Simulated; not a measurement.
# Magnons of KNiF₃

KNiF₃ (space group Pm3̄m, No. 221), a = 4.000 Å. Magnons computed with LDA with a Hubbard term (U − J = 4.8 eV on Ni, a chosen value on which the result depends), from exchange couplings between the atomic moments.

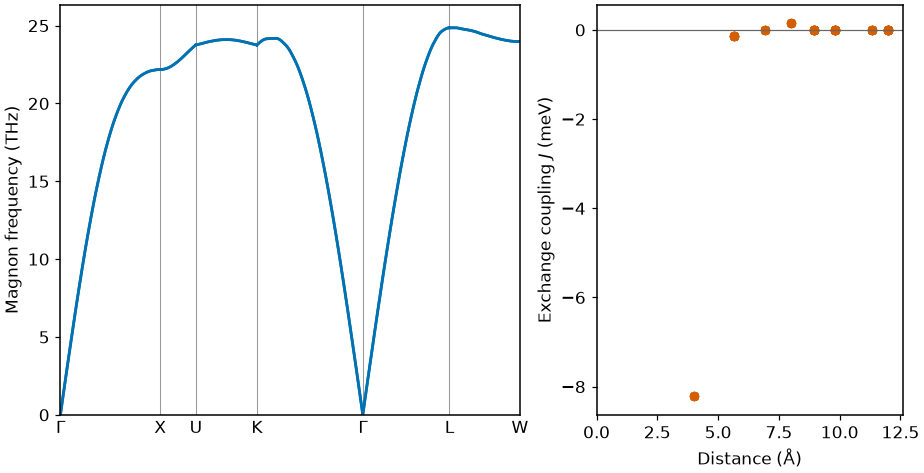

The order computed is antiferromagnetic, with moments of 1.67 μB on Ni. Of the magnetic orders that were compared for this material it has the lowest energy; the real crystal may still order differently. Two branches, one for each magnetic atom of the cell and coinciding, reach up to 24.86 THz, at L. From Γ towards X the energy starts out roughly in proportion to the wavevector, as it should in an antiferromagnet. The right-hand panel shows the strongest couplings. The largest, −8.2 meV between Ni atoms 4.00 Å apart, favours antiparallel moments. Energies are minus the sum of J e·e′ over all pairs, each counted twice, with unit vectors e. The energy of a magnon is set by couplings divided by the moment that turns. Here that is 1.9 μB an atom, more than the 1.7 μB inside the region counted as the atom: part of the spin density lies outside it. The path runs in the Brillouin zone of the magnetic cell, which is smaller than that of the crystal. The calculation knows no magnetic anisotropy, which would open a small gap at Γ.

Measured cost: 3 min on 4 threads of Arm Neoverse V2, shared host (SCF, exchange couplings and bands, from a saved state, LDA+U, spin-polarised, KNiF3, 10 atoms, k-mesh 4×8×8, cutoff 420 eV). The earlier runs whose files it reads are not counted.
